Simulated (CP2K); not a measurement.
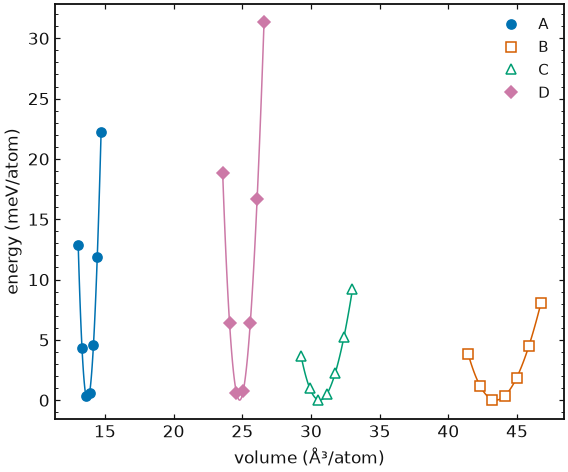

The picture above shows the energy against volume, with one curve for each compound, for CaO, KCl, KI and LaS (all in space group Fm-3m (No. 225)). The labels are replaced by letters.

Computed with CP2K 2026.2: DFT in Gaussian orbitals with a plane-wave density, no spin polarisation; energies at scaled volumes of the given cell, shape and fractions fixed, counted from the fit's minimum, third-order Birch-Murnaghan fit. Level: PBEsol.

occupations Fermi–Dirac; potentials GTH PBE with UZH TZVP basis.

Which letter stands for which compound?

A: CaO; B: KI; C: KCl; D: LaS.

Time and hardware: 4 timed runs behind this (PBEsol equation of state; inputs of 2 atoms) took 2.2 to 5.5 min of wall time each, on 2 threads of Arm Neoverse V1. The hosts were shared with other jobs, which can slow a run.
